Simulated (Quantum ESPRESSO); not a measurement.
# Energy-loss spectra of AlP at finite momentum

What would EELS show for AlP at finite q? The cell comes from an older database entry, whose edges can differ from later determinations, mostly by under a per cent.

Method: DFT, PBE, plane waves with norm-conserving potentials (PseudoDojo), scalar-relativistic, Liouville-Lanczos linear response at finite momentum transfer, in Quantum ESPRESSO 7.5.

The database entry behind the starting cell differs from later determinations by our own check (0.1 to 0.3 % short, probably kX units), so it need not match the best structure at ambient conditions.

### 1. The starting structure

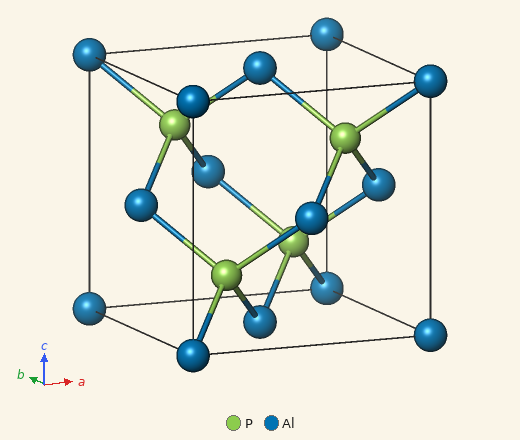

The starting structure, seen slightly off an axis (phosphorus green, aluminium blue). This picture shows the conventional cell, with its axes. Bonds to atoms that aren't drawn are left out. Some periodic images of atoms are drawn too.

Coordinates:

```cif
data_structure
_symmetry_space_group_name_H-M 'P 1'
_symmetry_Int_Tables_number 1
_cell_length_a 3.8544
_cell_length_b 3.8544
_cell_length_c 3.8544
_cell_angle_alpha 60.000
_cell_angle_beta 60.000
_cell_angle_gamma 60.000
_cell_volume 40.49
loop_
_atom_site_label
_atom_site_type_symbol
_atom_site_fract_x
_atom_site_fract_y
_atom_site_fract_z
_atom_site_occupancy
P1 P 0.75000 0.75000 0.75000 1
Al2 Al 0.00000 0.00000 0.00000 1
```

### 2. Ground state

First the ground state: is it a metal or has it a gap?

This step: DFT, PBE, plane waves with norm-conserving potentials (PseudoDojo), scalar-relativistic, ground state (Quantum ESPRESSO 7.5).

The input, scf.in:

```
&control
  calculation = 'scf'
  prefix = 'x'
  outdir = './tmp'
  pseudo_dir = './'
  verbosity = 'high'
/
&system
  ibrav = 0
  nat = 2
  ntyp = 2
  ecutwfc = 70
  occupations = 'smearing'
  smearing = 'fd'
  degauss = 0.003675
  nbnd = 8
/
&electrons
  conv_thr = 1e-09
  electron_maxstep = 100
/
ATOMIC_SPECIES
  P 1.0 P.upf
  Al 1.0 Al.upf
CELL_PARAMETERS angstrom
  0.000000000000 2.725500000000 2.725500000000
  2.725500000000 0.000000000000 2.725500000000
  2.725500000000 2.725500000000 0.000000000000
ATOMIC_POSITIONS crystal
  P 0.750000000000 0.750000000000 0.750000000000
  Al 0.000000000000 0.000000000000 0.000000000000
K_POINTS automatic
  7 7 7 0 0 0
```

Run with:

```bash
mpirun -n 4 pw.x -nk 4 -in scf.in
```

Log:

```text
for quantum simulation of materials; please cite

     using ibrav=0 with symmetry is DISCOURAGED, use correct ibrav instead

     G-vector sticks info
     --------------------
     sticks:   dense  smooth     PW     G-vecs:    dense   smooth      PW
     Sum        1027    1027    301                21595    21595    3479

     Using Slab Decomposition

     bravais-lattice index     =            0
     lattice parameter (alat)  =       7.2838  a.u.
[...]
hartree contribution      =       1.83844524 Ry
     xc contribution           =      -6.30704786 Ry
     ewald contribution        =     -17.46871052 Ry

     convergence has been achieved in   6 iterations

     XML data file, charge density, pseudopotentials, collected wavefunctions

                                        0.00s GPU  (     124 calls)

=------------------------------------------------------------------------------=
   JOB DONE.
=------------------------------------------------------------------------------=
[key lines of the parts left out:]
!    total energy              =     -18.57670321 Ry
the Fermi energy is     5.9159 ev
```

Elapsed: 1.9 s, on 4 MPI ranks of Arm Neoverse V2, shared host; peak memory 0.06 GiB.

This step gave:

| Property | Result |
| --- | --- |
| total energy | -18.58 Ry |
| gap on the k-mesh | 1.695 eV |
| direct gap on the mesh | 3.326 eV |

There is a gap, 1.69 eV on this mesh (points off the mesh can give less).

### 3. Ground state with the final occupations

With the gap or the metal settled, the ground state is repeated with the fitting occupations, and the later steps take its density.

scf.in: that of step 2 with these lines changed.

```diff
@@ -12,6 +12,3 @@
   ecutwfc = 70
-  occupations = 'smearing'
-  smearing = 'fd'
-  degauss = 0.003675
-  nbnd = 8
+  occupations = 'fixed'
 /
```

Run with:

```bash
mpirun -n 4 pw.x -nk 4 -in scf.in
```

Log:

```text
[banner, memory and clock lines left out]

     using ibrav=0 with symmetry is DISCOURAGED, use correct ibrav instead

     G-vector sticks info

     bravais-lattice index     =            0
     lattice parameter (alat)  =       7.2838  a.u.
     unit-cell volume          =     273.2531 (a.u.)^3
     number of atoms/cell      =            2
     number of atomic types    =            2
     number of electrons       =         8.00
     number of Kohn-Sham states=            4
[...]
!    total energy              =     -18.57670322 Ry
     estimated scf accuracy    <          3.3E-10 Ry

     The total energy is the sum of the following terms:
     one-electron contribution =       3.36059155 Ry
     hartree contribution      =       1.83847261 Ry
     xc contribution           =      -6.30705686 Ry
     ewald contribution        =     -17.46871052 Ry

     convergence has been achieved in  14 iterations

     XML data file, charge density, pseudopotentials, collected wavefunctions

                                        0.00s GPU  (     274 calls)
```

Wall time 2.5 s (4 MPI ranks); peak memory 0.06 GiB.

### 4. Loss function, TDDFT

The inverse dielectric function at finite momentum is what electrons and inelastic X-rays measure.

This step: DFT, PBE, plane waves with norm-conserving potentials (PseudoDojo), scalar-relativistic, Liouville-Lanczos linear response at finite momentum transfer (Quantum ESPRESSO 7.5).

The input, eels.in:

```
&lr_input
  prefix = 'x'
  outdir = './tmp'
  restart = .false.
/
&lr_control
  calculator = 'lanczos'
  itermax = 300
  q1 = 0.18404
  q2 = 0.0
  q3 = 0.0
  approximation = 'TDDFT'
  pseudo_hermitian = .true.
/
```

The input, spectrum.in:

```
&lr_input
  prefix = 'x'
  outdir = './tmp'
  eels = .true.
  itermax0 = 300
  itermax = 20000
  extrapolation = 'osc'
  epsil = 0.02205
  units = 1
  start = 0.0
  end = 40
  increment = 0.08
/
```

Run with:

```bash
mpirun -n 4 turbo_eels.x -nk 4 -in eels.in
turbo_spectrum.x -in spectrum.in
```

Log:

```text
[banner, memory and clock lines left out]

     IMPORTANT: XC functional enforced from input :
     Exchange-correlation= PBE
                           (   1   4   3   4   0   0   0)
     Any further DFT definition will be discarded

     G-vector sticks info

     I. Timrov, N. Vast, R. Gebauer, and S. Baroni,
     Electron energy loss and inelastic x-ray scattering cross sections
     from time-dependent density-functional perturbation theory
     Phys. Rev. B 88, 064301 (2013); ibid. 91, 139901 (2015).

     I. Timrov, N. Vast, R. Gebauer, and S. Baroni,
     to time-dependent density-functional perturbation theory
     Comp. Phys. Commun. 196, 460 (2015).

     O. Motornyi, N. Vast, I. Timrov, O. Baseggio, S. Baroni, and A. Dal Corso
     Electron energy loss spectroscopy of bulk gold with ultrasoft
     pseudopotentials and the Liouville-Lanczos method
     Phys. Rev. B  102, 035156 (2020).

     Using the TDDFT approximation

     Transferred momentum: q = (   0.18404   0.00000   0.00000  ) in units 2*pi/a

     G-vector sticks info

     bravais-lattice index     =            0
     lattice parameter (alat)  =       7.2838  a.u.
     unit-cell volume          =     273.2531 (a.u.)^3
     number of atoms/cell      =            2
     number of atomic types    =            2
     number of electrons       =         8.00
     number of Kohn-Sham states=            4
     kinetic-energy cutoff     =      70.0000  Ry
     charge density cutoff     =     280.0000  Ry
     Exchange-correlation= PBE
                           (   1   4   3   4   0   0   0)

     celldm(1)=   7.283834  celldm(2)=   0.000000  celldm(3)=   0.000000
     celldm(4)=   0.000000  celldm(5)=   0.000000  celldm(6)=   0.000000

     crystal axes: (cart. coord. in units of alat)
               a(1) = (   0.000000   0.707107   0.707107 )
               a(2) = (   0.707107   0.000000   0.707107 )
               a(3) = (   0.707107   0.707107   0.000000 )

     reciprocal axes: (cart. coord. in units 2 pi/alat)
               b(1) = ( -0.707107  0.707107  0.707107 )
               b(2) = (  0.707107 -0.707107  0.707107 )
               b(3) = (  0.707107  0.707107 -0.707107 )

     ./P.upf
     Pseudo is Norm-conserving + core correction, Zval =  5.0
     Generated using ONCVPSP code by D. R. Hamann
     Using radial grid of 1298 points,  6 beta functions with:
                l(1) =   0
                l(2) =   0
                l(3) =   1
                l(4) =   1
                l(5) =   2
                l(6) =   2

     ./Al.upf
     Pseudo is Norm-conserving + core correction, Zval =  3.0
     Generated using ONCVPSP code by D. R. Hamann
     Using radial grid of 1876 points,  6 beta functions with:
                l(1) =   0
                l(2) =   0
                l(3) =   1
                l(4) =   1
                l(5) =   2
                l(6) =   2

     atomic species   valence    mass     pseudopotential
     P                 5.00     1.00000     P ( 1.00)
     Al                3.00     1.00000     Al( 1.00)

     24 Sym. Ops. (no inversion) found

   Cartesian axes

     site n.     atom                  positions (alat units)
         1        P      tau(   1) = (   1.0606602   1.0606602   1.0606602  )
         2        Al     tau(   2) = (   0.0000000   0.0000000   0.0000000  )

     number of k points=   224

     Number of k-points >= 100: set verbosity='high' to print them.

     Dense  grid:    21595 G-vectors     FFT dimensions: (  40,  40,  40)

     The potential is recalculated from file :

     Starting wfcs are    8 atomic wfcs

     Band Structure Calculation
     Davidson diagonalization with overlap

     ethr =  1.00E-11,  avg # of iterations = 16.3

     End of band structure calculation

     Number of k-points >= 100: set verbosity='high' to print the bands.

     highest occupied level (ev):     5.0805

     XML data file, pseudopotentials, collected wavefunctions

     bravais-lattice index     =            0
     lattice parameter (a_0)   =       7.2838  a.u.
     unit-cell volume          =     273.2531 (a.u.)^3
     number of atoms/cell      =            2
     number of atomic types    =            2
     kinetic-energy cut-off    =      70.0000  Ry
     charge density cut-off    =     280.0000  Ry
     Exchange-correlation= PBE
                           (   1   4   3   4   0   0   0)

     celldm(1)=    7.28383  celldm(2)=    0.00000  celldm(3)=    0.00000
     celldm(4)=    0.00000  celldm(5)=    0.00000  celldm(6)=    0.00000

     crystal axes: (cart. coord. in units of a_0)
               a(1) = (  0.0000  0.7071  0.7071 )
               a(2) = (  0.7071  0.0000  0.7071 )
               a(3) = (  0.7071  0.7071  0.0000 )

     reciprocal axes: (cart. coord. in units 2 pi/a_0)
               b(1) = ( -0.7071  0.7071  0.7071 )
               b(2) = (  0.7071 -0.7071  0.7071 )
               b(3) = (  0.7071  0.7071 -0.7071 )

     Atoms inside the unit cell:

   Cartesian axes

     site n.  atom      mass           positions (a_0 units)
        1     P       1.0000   tau( 1) = (    1.06066    1.06066    1.06066  )
        2     Al      1.0000   tau( 2) = (    0.00000    0.00000    0.00000  )

      4 Sym.Ops. (no q -> -q+G )

                                    s                        frac. trans.

      isym =  1     identity

 cryst.   s( 1) = (     1          0          0      )
                  (     0          1          0      )
                  (     0          0          1      )

 cart.    s( 1) = (  1.0000000 -0.0000000  0.0000000 )
                  ( -0.0000000  1.0000000  0.0000000 )
                  ( -0.0000000  0.0000000  1.0000000 )

 cryst.   s( 2) = (    -1          0          0      )
                  (    -1          0          1      )
                  (    -1          1          0      )

 cart.    s( 2) = (  1.0000000  0.0000000 -0.0000000 )
                  ( -0.0000000 -1.0000000 -0.0000000 )
                  ( -0.0000000 -0.0000000 -1.0000000 )

 cryst.   s( 3) = (    -1          0          0      )
                  (    -1          1          0      )
                  (    -1          0          1      )

 cart.    s( 3) = (  1.0000000 -0.0000000  0.0000000 )
                  ( -0.0000000 -0.0000000 -1.0000000 )
                  ( -0.0000000 -1.0000000 -0.0000000 )

 cryst.   s( 4) = (     1          0          0      )
                  (     0          0          1      )
                  (     0          1          0      )

 cart.    s( 4) = (  1.0000000  0.0000000 -0.0000000 )
                  ( -0.0000000  0.0000000  1.0000000 )
                  ( -0.0000000  1.0000000  0.0000000 )

     G cutoff =  376.2863  (  21595 G-vectors)     FFT grid: ( 40, 40, 40)
     number of k points=   224
                       cart. coord. in units 2pi/a_0
        k(    1) = (   0.0000000   0.0000000   0.0000000), wk =   0.0058309
        k(    2) = (   0.1840400   0.0000000   0.0000000), wk =   0.0000000
        k(    3) = (   0.1010153   0.1010153  -0.1010153), wk =   0.0116618
        k(    4) = (   0.2850553   0.1010153  -0.1010153), wk =   0.0000000
        k(    5) = (   0.2020305   0.2020305  -0.2020305), wk =   0.0116618
        k(    6) = (   0.3860705   0.2020305  -0.2020305), wk =   0.0000000
        k(    7) = (   0.3030458   0.3030458  -0.3030458), wk =   0.0116618
        k(    8) = (   0.4870858   0.3030458  -0.3030458), wk =   0.0000000
        k(    9) = (   0.2020305  -0.0000000   0.0000000), wk =   0.0058309
        k(   10) = (   0.3860705  -0.0000000   0.0000000), wk =   0.0000000
        k(   11) = (   0.3030458   0.1010153  -0.1010153), wk =   0.0116618
        k(   12) = (   0.4870858   0.1010153  -0.1010153), wk =   0.0000000
        k(   13) = (   0.4040610   0.2020305  -0.2020305), wk =   0.0116618
        k(   14) = (   0.5881010   0.2020305  -0.2020305), wk =   0.0000000
        k(   15) = (  -0.2020305  -0.4040610   0.4040610), wk =   0.0116618
        k(   16) = (  -0.0179905  -0.4040610   0.4040610), wk =   0.0000000
[...]
k(  217) = (   0.4040610   0.6060915  -0.0000000), wk =   0.0233236
        k(  218) = (   0.5881010   0.6060915  -0.0000000), wk =   0.0000000
        k(  219) = (   0.6060915   0.0000000  -0.4040610), wk =   0.0233236
        k(  220) = (   0.7901315   0.0000000  -0.4040610), wk =   0.0000000
        k(  221) = (  -0.6060915  -0.0000000  -0.4040610), wk =   0.0233236
        k(  222) = (  -0.4220515  -0.0000000  -0.4040610), wk =   0.0000000
        k(  223) = (  -0.0000000  -0.4040610  -0.6060915), wk =   0.0233236
        k(  224) = (   0.1840400  -0.4040610  -0.6060915), wk =   0.0000000

     ./P.upf
     Pseudo is Norm-conserving + core correction, Zval =  5.0
     Generated using ONCVPSP code by D. R. Hamann
     Using radial grid of 1298 points,  6 beta functions with:
                l(1) =   0
                l(2) =   0
                l(3) =   1
                l(4) =   1
                l(5) =   2
                l(6) =   2

     ./Al.upf
     Pseudo is Norm-conserving + core correction, Zval =  3.0
     Generated using ONCVPSP code by D. R. Hamann
     Using radial grid of 1876 points,  6 beta functions with:
                l(1) =   0
                l(2) =   0
                l(3) =   1
                l(4) =   1
                l(5) =   2
                l(6) =   2

     LANCZOS LINEAR-RESPONSE SPECTRUM CALCULATION

     Using the pseudo-Hermitian Lanczos algorithm

     Number of Lanczos iterations =    300

     Lanczos iteration:      1
     alpha(00000001)=  0.000000
     beta (00000001)=  0.309947
     gamma(00000001)=  0.309947
     z1=       1  0.000000000000000E+00  0.000000000000000E+00

     Lanczos iteration:      2
     alpha(00000002)=  0.000000
     beta (00000002)=  2.894025
     gamma(00000002)=  2.894025
     z1=       1  0.107098796892819E+00  0.124886307166578E-16

     Lanczos iteration:      3
     alpha(00000003)=  0.000000
     beta (00000003)= 26.282581
     gamma(00000003)= 26.282581
     z1=       1  0.000000000000000E+00  0.000000000000000E+00

     Lanczos iteration:      4
     alpha(00000004)=  0.000000
     beta (00000004)= 42.075006
     gamma(00000004)= 42.075006
     z1=       1 -0.669003538202911E-01  0.121069095493929E-15

     Lanczos iteration:      5
     alpha(00000005)=  0.000000
     beta (00000005)= 33.288247
     gamma(00000005)= 33.288247
     z1=       1  0.000000000000000E+00  0.000000000000000E+00

     Lanczos iteration:      6
     alpha(00000006)=  0.000000
     beta (00000006)= 40.325352
     gamma(00000006)= 40.325352
     z1=       1  0.552256928953426E-01 -0.340553802243416E-15

     Lanczos iteration:      7
     alpha(00000007)=  0.000000
     beta (00000007)= 28.766874
     gamma(00000007)= 28.766874
     z1=       1  0.000000000000000E+00  0.000000000000000E+00

     Lanczos iteration:      8
     alpha(00000008)=  0.000000
     beta (00000008)= 32.506369
     gamma(00000008)= 32.506369
     z1=       1 -0.488725928802298E-01  0.807749109297114E-15

     Lanczos iteration:      9
     alpha(00000009)=  0.000000
     beta (00000009)= 42.190273
     gamma(00000009)= 42.190273
     z1=       1  0.000000000000000E+00  0.000000000000000E+00

     Lanczos iteration:     10
     alpha(00000010)=  0.000000
     beta (00000010)= 31.404841
     gamma(00000010)= 31.404841
     z1=       1  0.656570136495550E-01 -0.154341466095479E-14

[... 280 further cycles ...]
     Lanczos iteration:    291
     alpha(00000291)=  0.000000
     beta (00000291)= 34.930426
     gamma(00000291)= 34.930426
     z1=       1  0.000000000000000E+00  0.000000000000000E+00

     Lanczos iteration:    292
     alpha(00000292)=  0.000000
     beta (00000292)= 35.148974
     gamma(00000292)= 35.148974
     z1=       1 -0.342508980954261E-02 -0.574004649963721E-13

     Lanczos iteration:    293
     alpha(00000293)=  0.000000
     beta (00000293)= 34.833064
     gamma(00000293)= 34.833064
     z1=       1  0.000000000000000E+00  0.000000000000000E+00

     Lanczos iteration:    294
     alpha(00000294)=  0.000000
     beta (00000294)= 35.176894
     gamma(00000294)= 35.176894
     z1=       1  0.339161189855859E-02  0.576987366373194E-13

     Lanczos iteration:    295
     alpha(00000295)=  0.000000
     beta (00000295)= 34.947606
     gamma(00000295)= 34.947606
     z1=       1  0.000000000000000E+00  0.000000000000000E+00

     Lanczos iteration:    296
     alpha(00000296)=  0.000000
     beta (00000296)= 35.257581
     gamma(00000296)= 35.257581
     z1=       1 -0.336179368912859E-02 -0.579785175490281E-13

     Lanczos iteration:    297
     alpha(00000297)=  0.000000
     beta (00000297)= 34.796886
     gamma(00000297)= 34.796886
     z1=       1  0.000000000000000E+00  0.000000000000000E+00

     Lanczos iteration:    298
     alpha(00000298)=  0.000000
     beta (00000298)= 35.295621
     gamma(00000298)= 35.295621
     z1=       1  0.331429076260426E-02  0.578782508709299E-13

     Lanczos iteration:    299
     alpha(00000299)=  0.000000
     beta (00000299)= 34.820963
     gamma(00000299)= 34.820963
     z1=       1  0.000000000000000E+00  0.000000000000000E+00

     Lanczos iteration:    300
     alpha(00000300)=  0.000000
     beta (00000300)= 35.242238
     gamma(00000300)= 35.242238
     z1=       1 -0.327467261167366E-02 -0.578385724595487E-13
     End of Lanczos iterations

     Finished linear response calculation...

                                        0.00s GPU  (     150 calls)
                                        0.00s GPU  (    4200 calls)

     US routines

     EELS routines
                                        0.00s GPU  (     150 calls)
```

It took 76 s on 4 MPI ranks; peak memory 0.11 GiB; 5 min of CPU time.

This step gave:

```
f-sum rule violated by                                    : 13.1 %
centre of weight of the strongest loss peak in the window : 17.09 eV
```

[end of part 1 of 2]

[Machine, clock, banner and «Message from routine» lines are left out of the logs.]

[Logs are printed without paths, hosts, clocks, repeated set-up lines and the standing remarks that a program may print on its own settings, such as how far it seeks lower states.]

[Hosts, paths, dates, database ids (printed as entryN), source tags and the programs' standing remarks are cut or masked in the printed files.]
